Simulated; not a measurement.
## HgTe: 7 runs along one coordinate

System: HgTe (2 atoms in the cell).
Method: Kohn-Sham DFT of a periodic cell, PBE, all-electron LAPW, scalar-relativistic, no spin polarisation.

The 7 runs differ only in the geometry, by an even scaling of the cell at fixed fractional positions. The structure derives from an entry of the Crystallography Open Database.

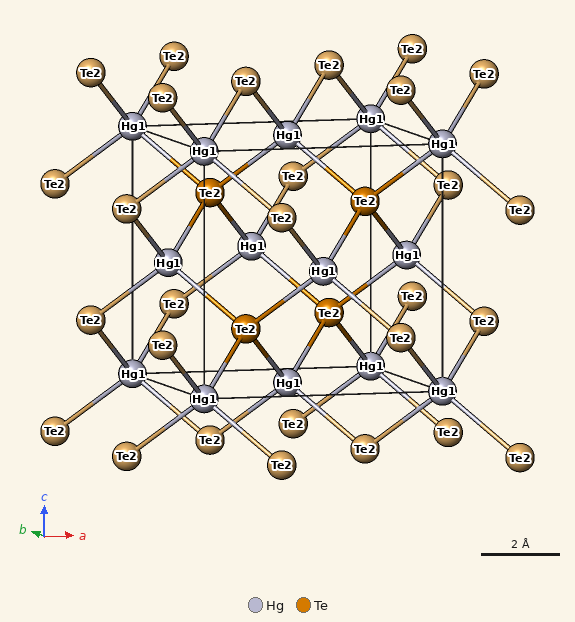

Figure 1. The structure of run 4 (ball-and-stick view of the cell 4 times as large as that of the calculation, set on its symmetry axes, seen slightly off an axis; neighbours outside the cell are drawn fainter; atoms are numbered from 1 in the order of the input). An atom can appear more than once, as a periodic image.

### Input of run 4
```yaml
crystal:
  lattice:
    - [0.0, 3.2145, 3.2145]
    - [3.2145, 0.0, 3.2145]
    - [3.2145, 3.2145, 0.0]
  atoms:
    - { symbol: Hg, position: [0.0, 0.0, 0.0] }
    - { symbol: Te, position: [0.75, 0.75, 0.75] }
kpoints:
  mp_grid: { grid: [7, 7, 7] }
scf:
  occupations: { method: fermi_dirac, width: 0.05 }
hamiltonian:
  xc: pbe
  pseudopotentials: { kind: all_electron, lapw: { basis_error: 0.0005 } }
output:
  forces: true
  stress: true
  eigenvalues: true
```

Command:
```bash
dft run input.yaml --threads 1 --pin off --max-ram 3072MiB --backend cpu --events-out ev --progress --plain --runs-dir out
```

Lattice vectors (Å) and fractional positions of run 4:
```
   0.000000    3.214500    3.214500
   3.214500    0.000000    3.214500
   3.214500    3.214500    0.000000
Hg  0.000000  0.000000  0.000000
Te  0.750000  0.750000  0.750000
```

Run 6 differs from it as follows:
```diff
-    - [0.0, 3.2145, 3.2145]
-    - [3.2145, 0.0, 3.2145]
-    - [3.2145, 3.2145, 0.0]
+    - [0.0, 3.2568009036, 3.2568009036]
+    - [3.2568009036, 0.0, 3.2568009036]
+    - [3.2568009036, 3.2568009036, 0.0]
```

### Results, with one run withheld

| run | volume per atom (Å³) | free energy per atom, from the lowest run given (meV) | pressure (GPa) |
| --- | --- | --- | --- |
| 1 | 31.223 | 118.24 | 8.59 |
| 2 | 31.887 | 85.80 | 7.09 |
| 3 | 32.551 | 59.23 | 5.76 |
| 4 | 33.215 | 37.89 | 4.56 |
| 5 | 33.880 | 21.22 | 3.50 |
| 6 | 34.544 | ? | ? |
| 7 | 35.208 | 0.00 | 1.69 |

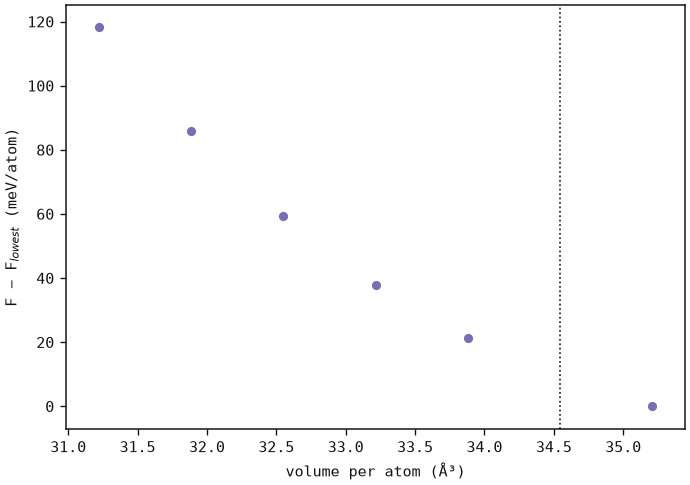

Figure 2. Free energy per atom of the runs given; the dotted line marks run 6.

What should run 6 give?

A cubic polynomial in V^(−2/3) (the Birch–Murnaghan form), fitted to the 6 runs given, misses them by at most 0.01 meV per atom. With x = V^(−2/3) − 0.09729 Å⁻², it reads F = 45.718 + 15908 x + 1.2253e+06 x² + 7.0484e+06 x³ (meV per atom). At run 6 it gives 8.74 meV per atom, and the run itself gives 8.74. The slope of the fit gives a pressure −dF/dV of 2.54 GPa there, and the run prints 2.54 GPa. The fit has no minimum inside this range.

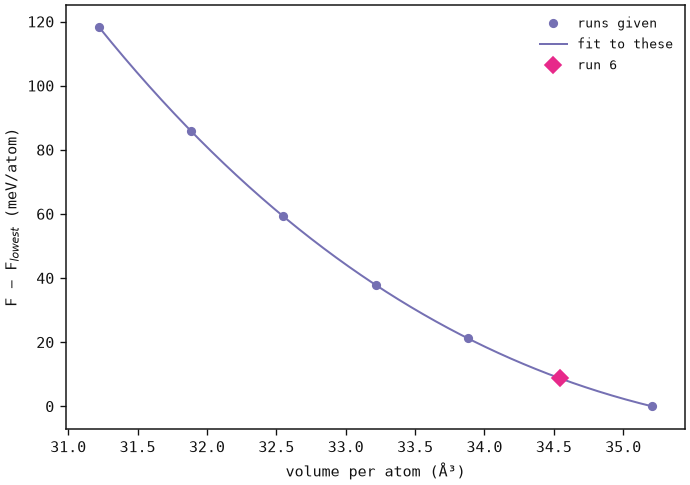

Figure 3. The fit and the withheld run.

### Output, shortened to warnings, some set-up lines, iterations and results (run 6)
```
Basis set: ecut = 273.1469901946382 eV, 725 PW (Γ), exchange–correlation at level 2
Symmetry: 24 space group operations
k-points: 20 of 343 (time reversal used)
Initial density: superposition of atomic densities (chi_scale 0.1, normalization cell, long waves kept (reshape's long-wave potential 0.00 eV rms))
[...]
SCF iter   1: F=—  HF=-718714.730454 eV  |F-HF|=—  |Δ(HF+E_count)|=         —  Δρ=1.81e-2  dr2=4.22e-1  ethr=6.20e-4  ⟨swp⟩=2.5  Hψ=5098  notcnv=0
SCF iter   2: F=—  HF=-718714.555584 eV  |F-HF|=—  |Δ(HF+E_count)|=   1.75e-1  Δρ=5.91e-3  dr2=2.92e-2  ethr=4.29e-5  ⟨swp⟩=2.0  Hψ=4217  notcnv=0
SCF iter   3: F=—  HF=-718714.520666 eV  |F-HF|=—  |Δ(HF+E_count)|=   3.49e-2  Δρ=3.57e-3  dr2=7.15e-3  ethr=4.29e-5  ⟨swp⟩=2.0  Hψ=2517  notcnv=0
SCF iter   4: F=—  HF=-718714.521061 eV  |F-HF|=—  |Δ(HF+E_count)|=         —  Δρ=8.92e-4  dr2=4.37e-4  ethr=1.05e-5  ⟨swp⟩=2.0  Hψ=2382  notcnv=0
SCF iter   5: F=—  HF=-718714.521127 eV  |F-HF|=—  |Δ(HF+E_count)|=   6.62e-5  Δρ=1.26e-4  dr2=7.37e-6  ethr=6.42e-7  ⟨swp⟩=2.2  Hψ=2386  notcnv=0
SCF iter   6: F=—  HF=-718714.521137 eV  |F-HF|=—  |Δ(HF+E_count)|=   1.07e-5  Δρ=2.58e-5  dr2=4.34e-7  ethr=1.08e-8  ⟨swp⟩=3.0  Hψ=2440  notcnv=0
SCF iter   7: F=-718714.521139 eV  HF=-718714.521138 eV  |F-HF|=7.82e-8  |Δ(HF+E_count)|=   9.79e-7  Δρ=6.78e-6  dr2=2.57e-8  ethr=6.38e-10  ⟨swp⟩=3.0  Hψ=2502  notcnv=0
SCF 1 converged in 7 iterations: F = -718714.521139 eV  dr2 = 2.57e-8
SCF converged after 7 iterations
Free energy (F): -718714.521139 eV
Harris-Foulkes:  -718714.521138 eV  (|F-HF|=7.82e-8)
Internal energy: -718714.520406 eV  (E = F + TS)
E sigma→0 (E₀):  -718714.520772 eV
Entropy (-TS):   -0.000732 eV (-0.366 meV/atom)
Fermi energy:    10.468995 eV
--- Per-component energies (eV) ---
  E_band       = -6097.404443
  E_kinetic    = 805987.536673
  E_xc         = -14927.200288
  E_electrostatic = -1509774.856792  (all electrons and nuclei)
  E_smearing   = -0.000732  (= −TS)
  E_closure    = 0.000000  (closes the sum)
  E_atoms      = -718710.908198  (free atoms, spherical and without spin; not in F)
  Σ components = -718714.521139   (vs F -718714.521139, Δ=0.00e0)
  Basis errors (estimates in eV, not in F): energy 2.2e-4 per atom: plane waves 2.0e-4 (1.2e-4 summed), levels above the bands 6.7e-83, relativity 2.3e-8, radial functions 1.9e-5, core shells 8.6e-9; eigenvalues (radial functions only) 5.1e-7; not estimated: angular momenta, meshes, grids; target …
--- Forces (eV/Å), atoms counted from 1 ---
  atom   1  Hg     0.00000000    -0.00000000    -0.00000000
  atom   2  Te    -0.00000000     0.00000000     0.00000000
  max |Σ_I F_I| component: 2.78e-17 eV/Å
--- Stress (GPa, compression-positive) ---
        2.543392       0.000000      -0.000000
        0.000000       2.543392       0.000000
       -0.000000       0.000000       2.543392
  P = ⅓ Tr σ = 2.5434 GPa (25.434 kbar)
```

Notes: Spin–orbit coupling is left out, which matters for Hg.

Timing: 7 timed runs behind this (PBE single point; inputs of 2 atoms) took 39 to 45 s of wall time each (median 41 s), on one thread of Arm Neoverse N1. The hosts were shared, so the times are rough. The program was a development build.
